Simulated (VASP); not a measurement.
# Which axis? Three views of PtSb

PtSb, hexagonal, space group P6₃/mmc (No. 194); a = 4.162 Å and c = 5.526 Å. Cell and atoms were relaxed with r²SCAN with rVV10 dispersion in VASP.

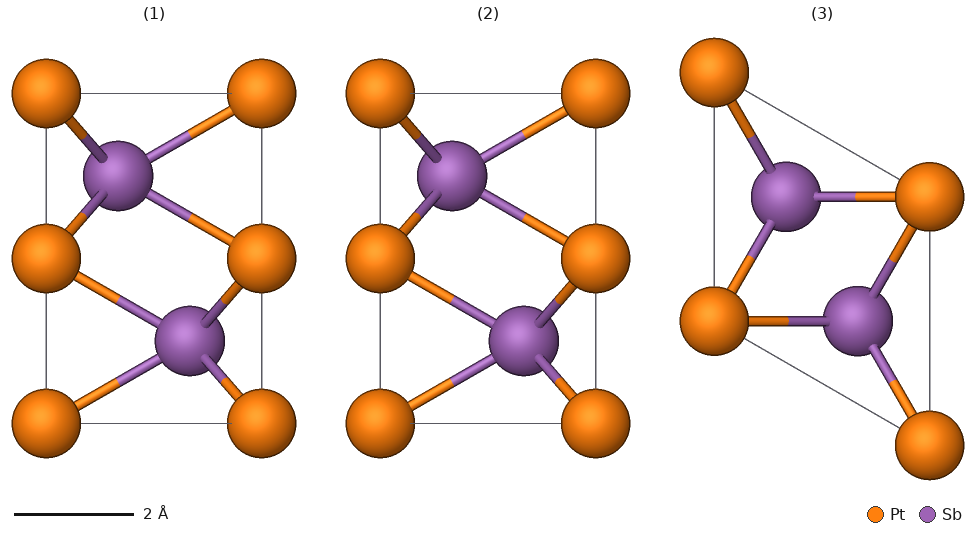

## Read from the plot

1. Which panel looks down c?

## Answers

1. Panel (3). Down c the outline of a hexagonal cell is a rhombus with angles of 60° and 120°, 4.16 Å on a side. The other two show rectangles of 3.60 by 5.53 Å, since a and b make an angle of 120° and so one of them is seen foreshortened.

Atoms that lie behind one another merge in such a view: the 14 balls drawn show at 8 places down a, 8 places down b and 6 places down c.

Measured cost: 4 min on 8 MPI ranks of Intel Xeon Platinum 8259CL at 2.50GHz (Skylake/Cascade Lake), shared host (VASP, cell relaxation, r2SCAN+rVV10, SbPt, 4 atoms, k-mesh 9×9×6, cutoff 450 eV).
